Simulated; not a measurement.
# KF: thermopower of holes and electrons

Carobbiite (KF), cubic, space group Fm3̄m (No. 225), a = 5.344 Å. Bands from Quantum ESPRESSO (PBE, 18 × 18 × 18 k-points) were interpolated to a fine mesh. The curves assume rigid bands and one relaxation time τ for all carriers.

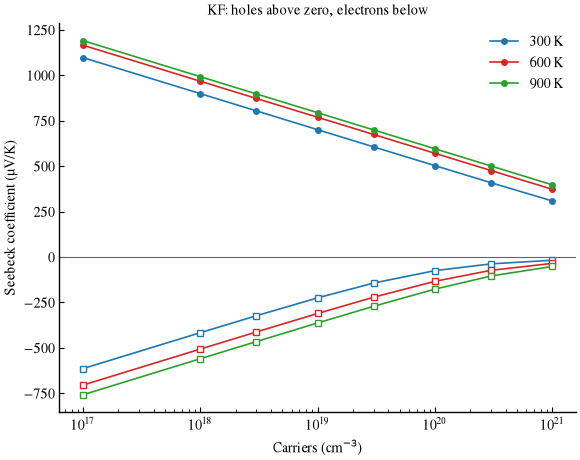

With 10²⁰ carriers per cm³ at 300 K, holes give 503 µV/K and electrons −75 µV/K. The larger value goes with the band edge that holds more states: the density-of-states masses at 300 K are 20 m_e for holes and 0.55 m_e for electrons, all valleys counted. Between 10¹⁸ and 10¹⁹ cm⁻³ |S| of electrons falls by 192 µV/K, close to (k_B/e) ln 10 = 198 µV/K, the step per tenfold doping when carriers are few enough for Boltzmann statistics. From 10²⁰ to 10²¹ cm⁻³ |S| of electrons falls by only 57 µV/K; at the heavier doping the Fermi level lies 0.61 eV inside the band. At every doping shown |S| is larger at 900 K than at 300 K. A crystal with so wide a gap can hardly be doped like this; the curves show what its bands alone would give.

Values given without a source come from calculations.

Measured cost of this study's runs, whether or not they are used above (Quantum ESPRESSO's pw.x, PBE, KF, 2 atoms, cutoff 84 Ry), all on 8 MPI ranks of Intel Xeon Platinum 8259CL at 2.50GHz (Skylake/Cascade Lake), shared host:

| run | k-mesh | dense mesh | wall time |
| --- | --- | --- | --- |
| SCF | 8×8×8 | – | 6.2 s |
| states at fixed density | 18×18×18 | 18×18×18 | 21 s |
| bands at fixed density | – | – | 21 s |

Each time is that of one step. Some steps read the files of earlier runs, which need not all be listed here.

[This study's Quantum ESPRESSO runs used version 7.5.]
